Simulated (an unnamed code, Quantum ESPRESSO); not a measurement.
# AlP (P6_3mc): Raman and infrared activity, part 3 of 3

Aim: Raman and infrared lines of AlP (P6_3mc).

Quantum ESPRESSO 8.0 development, patched; DFT LDA, scalar-relativistic, plane waves, PseudoDojo norm-conserving pseudopotentials.

So far, highest mode moved by the LO-TO term (cm⁻¹): step 9 (modes along a direction of q (1 0 0)) 491. The relaxed cell has a = 3.829, c = 6.289 Å (conventional setting).

**10. Modes along a direction of q (0 0 1)**

dynmat.in

```
 &input
    fildyn='g.dyn',
    asr='crystal',
    fileig='dynmat.eig',
    q(1)=0.0,
    q(2)=0.0,
    q(3)=1.0,
 /
```

Started as:

```sh
dynmat.x -in dynmat.in > dynmat.out
```

What it wrote:

```text
[banner, memory and clock lines left out]
Program DYNMAT v.8.0dev

     Reading Dynamical Matrix from file g.dyn
     ...Force constants read
     ...epsilon and Z* read
     ...Raman cross sections read
     Acoustic Sum Rule: || Z*(ASR) - Z*(orig)|| =    3.419172E-02
     Acoustic Sum Rule: ||dyn(ASR) - dyn(orig)||=    2.707083E-06

     Polarizability (A^3 units)
     multiply by 0.287334 for Clausius-Mossotti correction (not under assume_isolated = 'mt')
        46.948681    0.000000    0.000000
         0.000000   46.948681    0.000000
         0.000000    0.000000   47.991493

     IR activities are in (D/A)^2/amu units
     Raman activities are in A^4/amu units
     multiply Raman by 0.006816 for Clausius-Mossotti correction (not under assume_isolated = 'mt')

# mode   [cm-1]    [THz]      IR          Raman   depol.fact
    1     -0.00   -0.0000    0.0000         0.0019    0.7500
    2     -0.00   -0.0000    0.0000         0.0019    0.7470
    3      0.00    0.0000    0.0000         0.0141    0.0429
    4    100.21    3.0041    0.0000         0.4857    0.7500
    5    100.21    3.0041    0.0000         0.4857    0.7500
    6    335.88   10.0693    0.0000         0.0000    0.6322
    7    399.69   11.9824    0.0000         0.0000    0.7455
    8    425.76   12.7640    0.0000        10.5885    0.7500
    9    425.76   12.7640    0.0000        10.5885    0.7500
   10    439.86   13.1867   14.8186        14.9091    0.7500
   11    439.86   13.1867   14.8186        14.9091    0.7500
   12    491.61   14.7382   17.0506       114.8883    0.6691

[end of the log left out, with the tail of the file of modes that dynmat.x writes under the same name]
```

Numbers from this step:

```
highest mode moved by the LO-TO term : 491.6 cm⁻¹
```

Zone-centre frequencies as printed; negative means imaginary. Modes:

```csv
mode,frequency (cm⁻¹)
1,0
2,0
3,0
4,100.2
5,100.2
6,335.9
7,399.7
8,425.8
9,425.8
10,439.9
11,439.9
12,491.6
```

The field moves one mode, from 434 to 492 cm⁻¹; the others stay.

**11. The LO-TO splitting (1 1 1)**

dynmat.in

```
 &input
    fildyn='g.dyn',
    asr='crystal',
    fileig='dynmat.eig',
    q(1)=1.0,
    q(2)=1.0,
    q(3)=1.0,
 /
```

Started as:

```sh
dynmat.x -in dynmat.in > dynmat.out
```

What it wrote:

```text
[banners, grids, parts of the stress and lines that vanish by symmetry left out]
[banner, memory and clock lines left out]
Program DYNMAT v.8.0dev

     Reading Dynamical Matrix from file g.dyn
     ...Force constants read
     ...epsilon and Z* read
     ...Raman cross sections read
     Acoustic Sum Rule: || Z*(ASR) - Z*(orig)|| =    3.419172E-02
     Acoustic Sum Rule: ||dyn(ASR) - dyn(orig)||=    2.707083E-06

     Polarizability (A^3 units)
     multiply by 0.287334 for Clausius-Mossotti correction (not under assume_isolated = 'mt')
        46.948681    0.000000    0.000000
         0.000000   46.948681    0.000000
         0.000000    0.000000   47.991493

     IR activities are in (D/A)^2/amu units
     Raman activities are in A^4/amu units
     multiply Raman by 0.006816 for Clausius-Mossotti correction (not under assume_isolated = 'mt')

# mode   [cm-1]    [THz]      IR          Raman   depol.fact
    1     -0.00   -0.0000    0.0000         0.0137    0.0449
    2      0.00    0.0000    0.0000         0.0023    0.5435
[...]
11    439.86   13.1867   14.8186        14.9091    0.7500
   12    490.90   14.7168   15.5324        46.8838    0.6860

[end of the log left out, with the tail of the file of modes that dynmat.x writes under the same name]
```

Numbers from this step:

* highest mode moved by the LO-TO term: 490.9 cm⁻¹

Zone-centre frequencies as printed; negative means imaginary. Modes:

| mode | frequency (cm⁻¹) |
| --- | --- |
| 1 | 0 |
| 2 | 0 |
| 3 | 0 |
| 4 | 100.2 |
| 5 | 100.2 |
| 6 | 335.9 |
| 7 | 399.7 |
| 8 | 425.8 |
| 9 | 425.8 |
| 10 | 436.1 |
| 11 | 439.9 |
| 12 | 490.9 |

The field moves 2 modes; the highest of them now lies at 491 cm⁻¹, where the highest that moved away lay at 440.

**12. Cross-check with the unnamed code**

A second program on the same cell, potentials, cutoff and meshes tests the implementation of the phonon response, not its convergence. Its field response is summed in its own way. Its k mesh is centred on Γ.

This step: DFT LDA, scalar-relativistic, plane waves, PseudoDojo norm-conserving pseudopotentials (unnamed code).

input.yaml

```yaml
crystal:
  lattice:
    - [3.8294536702, 0.0, 0.0]
    - [-1.9147268361, 3.3164041605, 0.0]
    - [0.0, 0.0, 6.2894446624]
  atoms:
    - { symbol: Al, position: [0.3333333333, 0.6666666667, 0.0001306239] }
    - { symbol: Al, position: [0.6666666667, 0.3333333333, 0.5001306239] }
    - { symbol: P, position: [0.3333333333, 0.6666666667, 0.3748693761] }
    - { symbol: P, position: [0.6666666667, 0.3333333333, 0.8748693761] }
kpoints:
  mp_grid: { grid: [9, 9, 4] }
hamiltonian:
  xc: lda
  pseudopotentials: { kind: nc, accuracy: standard }
scf:
  occupations: { method: fixed }
output:
  eigenvalues: true
basis:
  ecutwfc: 489.805
phonons:
  method: dfpt
  dielectric: true
  rigid_motions: translations
  raman: true
```

Started as:

```sh
dft run input.yaml --threads 4 --pin off --max-ram 8192MiB --backend cpu --events-out ev --progress --plain --runs-dir out
```

What it wrote:

```text
Warning: basis.ecutwfc = 489.805 eV is below the records' recommended 653.07327 eV, and the density's cutoff is lower with it unless basis.ecutrho_ratio is high enough to keep the records' density cutoff: compare with a run at a higher cutoff
Engine: dft, aarch64-unknown-linux-gnu
Pseudopotentials: kind: nc
Pseudopotential: Al, nc, valence charge 3, recommended cutoff 598.650497 eV (normal), Al.nc.paw (PseudoDojo's, or run here from an input of PseudoDojo's; its table is named by hamiltonian.pseudopotentials.accuracy)
Pseudopotential: P, nc, valence charge 5, recommended cutoff 653.07327 eV (normal), P.nc.paw (PseudoDojo's, or run here from an input of PseudoDojo's; its table is named by hamiltonian.pseudopotentials.accuracy)
Functional definition: SPW92
  exchange = slater_x
  correlation = pw_c
Crystal: 4 atoms, lattice volume = 79.876 Å³
Basis set: ecut = 489.805 eV, 1967 PW (Γ), exchange–correlation on 60×60×96 points (8 copies of the dense FFT grid, shifted against one another)
Bands: 12, of which v1, the nominal top of the filled ones, is band 8 counted from 1 (7 counted from 0)
Symmetry: 12 space group operations
k-points: 95 of 324 (irreducible under 2 space group operations, time reversal used)
Non-local potential: Al, projectors of the file, l = 0: 2, l = 1: 2, l = 2: 2
Non-local potential: P, projectors of the file, l = 0: 2, l = 1: 2, l = 2: 2
Initial density: superposition of atomic densities (chi_scale 0.1, normalization cell, long waves kept (reshape's long-wave potential 0.00 eV rms))
Initial wavefunctions: pseudopotential atomic-orbital guess
Functional: x = slater, c = lda
SCF iter   1: F=—  HF=-510.189576 eV  |F-HF|=—  |Δ(HF+E_count)|=         —  Δρ=4.63e-2  dr2=2.19e0  ethr=3.10e-3  ⟨swp⟩=5.1  Hψ=6762  notcnv=0  defer=187
preconditioner: auto → none  [insulator: Δε(μ)=2.470 eV  Ē_g=8.816 eV  n_scr=10 (ndim 8)  ℏωp=16.6 eV  f_vac=0.000  ε∞_Penn≈4.6]
SCF iter   2: F=—  HF=-509.544097 eV  |F-HF|=—  |Δ(HF+E_count)|=   6.45e-1  Δρ=1.82e-2  dr2=1.83e-1  ethr=3.10e-3  ⟨swp⟩=3.0  Hψ=3031  notcnv=0  defer=182
SCF iter   3: F=—  HF=-509.507219 eV  |F-HF|=—  |Δ(HF+E_count)|=   3.69e-2  Δρ=6.03e-3  dr2=2.07e-2  ethr=1.14e-3  ⟨swp⟩=1.0  Hψ=1140  notcnv=0  defer=144
SCF iter   4: F=—  HF=-509.503584 eV  |F-HF|=—  |Δ(HF+E_count)|=   3.64e-3  Δρ=4.87e-4  dr2=1.70e-4  ethr=1.30e-4  ⟨swp⟩=2.8  Hψ=1863  notcnv=0  defer=185
SCF iter   5: F=—  HF=-509.503546 eV  |F-HF|=—  |Δ(HF+E_count)|=   3.73e-5  Δρ=7.25e-5  dr2=5.93e-6  ethr=1.06e-6  ⟨swp⟩=2.1  Hψ=1892  notcnv=0  defer=187
SCF iter   6: F=—  HF=-509.503545 eV  |F-HF|=—  |Δ(HF+E_count)|=   1.36e-6  Δρ=1.08e-5  dr2=9.31e-8  ethr=3.71e-8  ⟨swp⟩=2.6  Hψ=1945  notcnv=0  defer=5
SCF iter   7: F=—  HF=-509.503545 eV  |F-HF|=—  |Δ(HF+E_count)|=   8.95e-8  Δρ=4.29e-6  dr2=8.27e-9  ethr=5.82e-10  ⟨swp⟩=2.4  Hψ=1855  notcnv=0
SCF iter   8: F=—  HF=-509.503545 eV  |F-HF|=—  |Δ(HF+E_count)|=   1.25e-9  Δρ=5.18e-7  dr2=1.47e-10  ethr=5.17e-11  ⟨swp⟩=2.1  Hψ=1838  notcnv=0
SCF iter   9: F=-509.503545 eV  HF=-509.503545 eV  |F-HF|=3.98e-13  |Δ(HF+E_count)|=  2.98e-11  Δρ=3.42e-8  dr2=1.01e-12  ethr=1.00e-12  ⟨swp⟩=8.4  Hψ=8077  notcnv=0
SCF 1 converged in 9 iterations: F = -509.503545 eV  dr2 = 1.01e-12
NSCF: frozen V_eff on 4 k-points
DFPT response loops at Γ: preconditioner auto → Resta (q_TF=auto, 2.087 Å⁻¹)  ε∞=5.7 (no band partly filled); β = 1.00, the filter's whole step (`scf.mixing.beta` (0.50) is not read by the response loops at its default; to damp them type it under 1.00, their step now; it binds the ground state too); Broyden in place of MSR1
── the response to a field inside a basis, on 12×12×6 k-points: an SCF that follows is theirs, and a resumed run solves both again ──
Bands: 9, of which v1, the nominal top of the filled ones, is band 8 counted from 1 (7 counted from 0)
k-points: 126
Initial density: handed on by an earlier stage of this run
Initial wavefunctions: pseudopotential atomic-orbital guess (no wavefunctions were taken with the density)
Eigensolver: Dense (126 Hₖ)
SCF iter   1: F=—  HF=-509.499003 eV  |F-HF|=—  |Δ(HF+E_count)|=         —  Δρ=5.72e-5  dr2=5.83e-7  ethr=1.00e-1
preconditioner: auto → none  [insulator: Δε(μ)=1.872 eV  Ē_g=7.368 eV  n_scr=10 (ndim 8)  ℏωp=16.6 eV  f_vac=0.000  ε∞_Penn≈6.1]
SCF iter   2: F=—  HF=-509.499004 eV  |F-HF|=—  |Δ(HF+E_count)|=   4.11e-7  Δρ=2.85e-5  dr2=1.28e-7  ethr=3.64e-9
SCF iter   3: F=—  HF=-509.499004 eV  |F-HF|=—  |Δ(HF+E_count)|=   1.52e-7  Δρ=1.53e-6  dr2=8.84e-10  ethr=8.01e-10
SCF iter   4: F=—  HF=-509.499004 eV  |F-HF|=—  |Δ(HF+E_count)|=  2.52e-10  Δρ=3.34e-7  dr2=1.02e-10  ethr=5.53e-12
SCF iter   5: F=-509.499004 eV  HF=-509.499004 eV  |F-HF|=1.71e-13  |Δ(HF+E_count)|=  2.48e-11  Δρ=4.87e-8  dr2=1.02e-12  ethr=1.00e-12
SCF 1 converged in 5 iterations: F = -509.499004 eV  dr2 = 1.02e-12
DFPT response loops at Γ: mixed as the last ones told, above
DFPT response loops at Γ: mixed as the last ones told, above
WARN: field response: ε∞ stands inside a basis, on 12×12×6 points; the force constants stand on the 9×9×4 k-mesh, whose period is 10.59 times the interband length at k = (0.0000, 0.0000, 0.0000), direct gap 2.348 eV, under 14: take them and everything formed from them as unconverged, and compare with a denser kpoints.mp_grid
SCF converged after 9 iterations
Free energy (F): -509.503545 eV
Harris-Foulkes:  -509.503545 eV  (|F-HF|=3.98e-13)
Internal energy: -509.503545 eV  (E = F + TS)
E sigma→0 (E₀):  -509.503545 eV
Fermi energy:    5.123825 eV
--- Per-component energies (eV) ---
  E_band       = 8.129467
  E_kinetic    = 186.107676
  E_local      = -177.450118  (includes V_loc(G=0)·N_el)
  E_nonlocal   = 82.101552
  E_hartree    = 49.775002
  E_xc         = -173.108621
  E_vxc        = -182.179658  (∫ρ·V_xc dr)
  E_ewald      = -476.929037
  E_smearing   = -0.000000  (= −TS)
  E_closure    = 0.000000  (closes the sum)
  Σ components = -509.503545   (vs F -509.503545, Δ=0.00e0)
--- Band table (eV; the first three rows and the last of 95) ---
  k-point 0: bands = [... 4 lower, 4.1706, 4.9993, 5.1238, 5.1238, 7.4716, 8.3832, 9.3024, 9.3024]
  k-point 1: bands = [... 4 lower, 4.2883, 4.2883, 4.9573, 4.9573, 7.6893, 9.0217, 9.4105, 9.4105]
  k-point 2: bands = [... 4 lower, 4.5990, 4.5990, 4.5990, 4.5990, 8.3023, 8.3023, 9.8218, 9.8218]
  k-point 94: bands = [... 4 lower, 2.4598, 2.4598, 3.5090, 3.5090, 8.3812, 8.3812, 10.1021, 10.1021]
--- Phonons (Γ-DFPT): 4 representative perturbations + reference, on 95 of 324 k-points (Σ response iterations 12) ---
  k mesh reduced under 2 symmetry operations, with k and −k counted as one. Each operation leaves every solved perturbation unchanged. A smaller set is not considered because the run solves the response to a homogeneous field
  ASR residual: 7.170e-6 → 0.000e0 eV/Å²; symmetrization residual: 9.016e-7 eV/Å²
  ASR residual per site (eV/Å²): 2.20e-6 2.20e-6 7.17e-6 7.17e-6
  Γ frequencies (cm⁻¹): 0.00 0.00 0.00 100.21 100.21 335.87 399.69 425.76 425.76 434.09 439.86 439.86
  ε∞ (high-frequency dielectric tensor):
        8.281037    -0.000000     0.000000
       -0.000000     8.281037     0.000000
        0.000000     0.000000     8.648398
  ε⁰ (static dielectric tensor: ions relaxed, cell fixed):
       10.316937    -0.000000    -0.000000
       -0.000000    10.316937    -0.000000
       -0.000000    -0.000000    11.077544
  ε⁰ − ε∞ (ionic part):
        2.035900    -0.000000    -0.000000
       -0.000000     2.035900    -0.000000
       -0.000000    -0.000000     2.429146
  softest optical mode at Γ: 100.21 cm⁻¹; the repairs (sum rule, projections) moved no ω² at Γ by more than (0.41 cm⁻¹)²
  Born effective charges Z* (e; rows j = field, columns β = displacement):
    site 0:
         2.14715   -0.00000    0.00000
        -0.00000    2.14715    0.00000
         0.00000    0.00000    2.31460
    site 1:
         2.14715   -0.00000   -0.00000
        -0.00000    2.14715   -0.00000
        -0.00000   -0.00000    2.31460
    site 2:
        -2.14715    0.00000   -0.00000
         0.00000   -2.14715    0.00000
         0.00000    0.00000   -2.31460
    site 3:
        -2.14715    0.00000    0.00000
         0.00000   -2.14715    0.00000
        -0.00000   -0.00000   -2.31460
  Z* charge neutrality: 7.402e-3 e pre-enforcement
  solved inside a basis spanned on kpoints, on 12×12×6 k-points transformed towards the longest dipole: ε∞ is read to err by 4.1e-2, Z* by 1.8e-2 e (field_mesh: kpoints solves on kpoints); Z* is corrected for what the basis lacks
  Raman tensors (in the event stream and the table raman_tensors.tsv): an entry may err by 2.1e-1 Å², one of the second-order susceptibility by 1.1e0 pm/V (basis, points and sum rule); their sum over the sites missed zero by 2.823e-4 Å² ahead of its enforcement
  optical modes at Γ without the LO–TO term, one row a degenerate level:
      ω (cm⁻¹)  modes    IR ((D/Å)²/amu)  static Raman (Å⁴/amu)  depolarisation
        100.21      2             0.0000                 0.7426           0.750
        335.87      1             0.0000                 0.0000               —
        399.69      1             0.0000                 0.0000               —
        425.76      2             0.0000                25.1283           0.750
        434.09      1            17.1426               110.8989           0.686
        439.86      2            29.5039                29.2337           0.750
  optical modes at Γ + LO–TO along q̂ = [1.0000, 0.0000, 0.0000]:
      ω (cm⁻¹)  modes    IR ((D/Å)²/amu)  static Raman (Å⁴/amu)  depolarisation
        100.21      2             0.0000                 0.7426           0.750
        335.87      1             0.0000                 0.0000               —
        399.69      1             0.0000                 0.0000               —
        425.76      2             0.0000                25.1283           0.750
        434.09      1            17.1426               110.8989           0.686
        439.86      1            14.7520                14.6169           0.750
        490.97      1            14.7520                36.0736           0.750
  optical modes at Γ + LO–TO along q̂ = [0.0000, 1.0000, 0.0000]:
      ω (cm⁻¹)  modes    IR ((D/Å)²/amu)  static Raman (Å⁴/amu)  depolarisation
        100.21      2             0.0000                 0.7426           0.750
        335.87      1             0.0000                 0.0000               —
        399.69      1             0.0000                 0.0000               —
        425.76      2             0.0000                25.1283           0.750
        434.09      1            17.1426               110.8989           0.686
        439.86      1            14.7520                14.6169           0.750
        490.97      1            14.7520                36.0736           0.750
  optical modes at Γ + LO–TO along q̂ = [0.0000, 0.0000, 1.0000]:
      ω (cm⁻¹)  modes    IR ((D/Å)²/amu)  static Raman (Å⁴/amu)  depolarisation
        100.21      2             0.0000                 0.7426           0.750
        335.87      1             0.0000                 0.0000               —
        399.69      1             0.0000                 0.0000               —
        425.76      2             0.0000                25.1283           0.750
        439.86      2            29.5039                29.2337           0.750
        491.29      1            17.1426               222.9033           0.705
```

Run time: 1.9 min. Hardware: 4 threads; peak memory 1.4 GiB; 7.2 min of CPU time.

This step gave:

```
gap on the k-mesh                                : 1.830 eV
sum-rule residual before enforcement             : 7.17e-6 eV/Å²
miss of the charge sum rule                      : 0.007402 e
estimated error of the dielectric tensor         : 0.04124
estimated error of the Born charges              : 0.01782 e
mean high-frequency dielectric constant          : 8.403
largest Born charge in size (third of the trace) : 2.203 e
mean static dielectric constant                  : 10.57
highest mode moved by the LO-TO term             : 491.3 cm⁻¹
```

Transverse modes. Infrared lines, with heights relative to the strongest:

```csv
position (cm⁻¹),label,"IR intensity ((D/Å)²/amu), degenerate modes summed, relative"
100,E2,0.0
336,B1,0.0
400,B1,0.0
426,E2,0.0
434,A1,58
440,E1,100
```

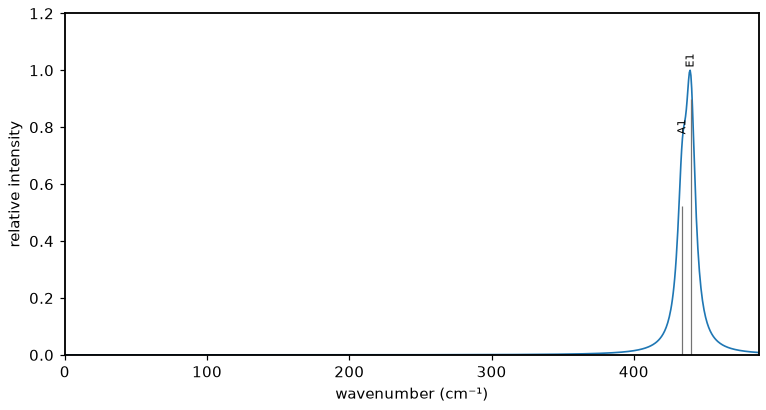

The infrared spectrum, broadened with Lorentzians of width 8 cm⁻¹; bars mark the lines.

Activity x (w_L - w)^4 (n + 1)/w, 532 nm, 300 K. Raman lines, with heights relative to the strongest:

```csv
position (cm⁻¹),label,"Stokes intensity, strongest 100"
100,E2,7.2
336,B1,0.0
400,B1,0.0
426,E2,23
434,A1,100
440,E1,26
```

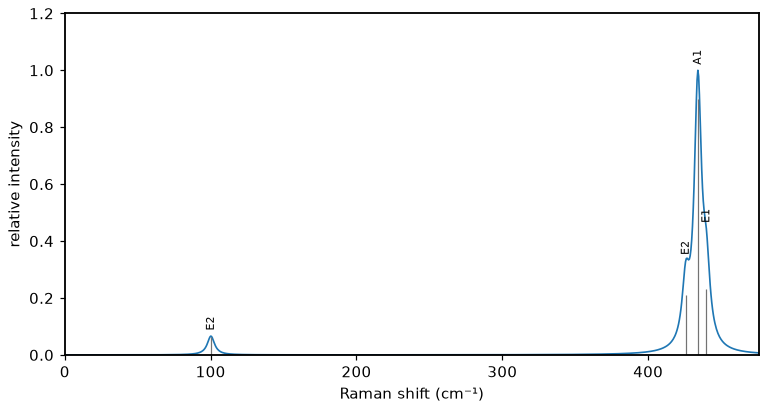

The Raman spectrum, broadened with Lorentzians of width 6 cm⁻¹; bars mark the lines.

The log warns that the force constants on this k mesh are to be taken as unconverged.

**13. The two compared: QE PseudoDojo and the unnamed code, PseudoDojo**

Worked out from the results:

```
root-mean-square difference : 0 cm⁻¹
largest difference          : 0.01 cm⁻¹
```

Frequencies side by side, by row:

| q (reciprocal lattice) | mode | QE PseudoDojo (cm⁻¹) | unnamed code, PseudoDojo (cm⁻¹) |
| --- | --- | --- | --- |
| 0 0 0 | 1 | 0 | 0 |
| 0 0 0 | 2 | 0 | 0 |
| 0 0 0 | 3 | 0 | 0 |
| 0 0 0 | 4 | 100.2 | 100.2 |
| 0 0 0 | 5 | 100.2 | 100.2 |
| 0 0 0 | 6 | 335.9 | 335.9 |
| 0 0 0 | 7 | 399.7 | 399.7 |
| 0 0 0 | 8 | 425.8 | 425.8 |
| 0 0 0 | 9 | 425.8 | 425.8 |
| 0 0 0 | 10 | 434.1 | 434.1 |
| 0 0 0 | 11 | 439.9 | 439.9 |
| 0 0 0 | 12 | 439.9 | 439.9 |

The two runs side by side. Further quantities:

```csv
quantity,QE PseudoDojo,"unnamed code, PseudoDojo"
mean ε∞,8.441,8.403
"largest Born charge in size (e; the first before, the second after the charge sum rule)",2.207,2.203
summed IR intensity ((D/Å)²/amu),46.69,46.65
summed Raman activity (Å⁴/amu),166.8,166
```

At the zone centre the largest difference (acoustic modes at Γ apart) is 0.002 % of the highest mode.

**14. Results**

```
space group after relaxation                                           : P6_3mc
volume per atom                                                        : 20.0 Å³
gap on the k-mesh                                                      : 1.83 eV
highest optical zone-centre mode (no LO-TO term)                       : 439.9 cm⁻¹
lowest optical zone-centre mode                                        : 100.2 cm⁻¹
highest mode moved by the LO-TO term                                   : 491.6 cm⁻¹
mean high-frequency dielectric constant                                : 8.44
largest Born charge in size (third of the trace)                       : 2.21 e
mean static dielectric constant                                        : 10.6
imaginary optical modes at the zone centre (no q mesh in this session) : none
largest difference from the unnamed code, PseudoDojo                             : 0.01 cm⁻¹
```

In words: The largest Raman activity of AlP (P6_3mc) lies at 434 cm⁻¹ and the strongest infrared line at 440 cm⁻¹ (transverse modes). At the LDA level the optical modes of AlP (P6_3mc) at the zone centre (no LO-TO term) run from 100 to 440 cm⁻¹. Along the directions run, the highest mode that the macroscopic field moves lies at 492 cm⁻¹. Lattice motion raises the mean dielectric constant from 8.441 to 10.61. The Raman intensities rest on static tensors of the transverse modes; green light lies near or above this gap, where resonance changes them. The Born charge of Al is 2.201 e against a formal charge of +3: moving the atom carries less polarisation than a rigid ion would, as is usual in tetrahedral, largely covalent crystals. Of the 9 optical modes, 4 are Raman active alone, 2 are silent and 3 are both infrared and Raman active. QE PseudoDojo and the unnamed code, PseudoDojo agree to 0.01 cm⁻¹ (0.002 % of the highest mode compared) on all solved modes but the acoustic ones at Γ, without the LO-TO term. These are harmonic frequencies at zero temperature: anharmonic shifts and linewidths and thermal expansion are left out. The relaxation ran at 36 Ry, under the 48 Ry recommended for these files; the stress of so short a basis can leave the cell about one per cent too small. The unnamed code warns that the cutoff lies 25 % under the one recommended for these files; agreement at one cutoff is not convergence. The unnamed code's log warns that force constants on this k mesh are to be taken as unconverged, an error that the frequencies of both programs share. The build is a development version in which the Raman tensors of release 7.5 are mended; dynmat.x leaves out the electro-optic term of LO lines. The structure comes from a database and need not be the phase that is stable at ambient conditions.

[Host names and launcher messages were left out of these logs when they were recorded.]

[Logs are printed without paths, hosts, clocks, repeated set-up lines and the standing remarks that a program may print on its own settings, such as how far it seeks lower states.]

[Hosts, paths, dates, database ids (printed as entryN), source tags and the programs' standing remarks are cut or masked in the printed files.]
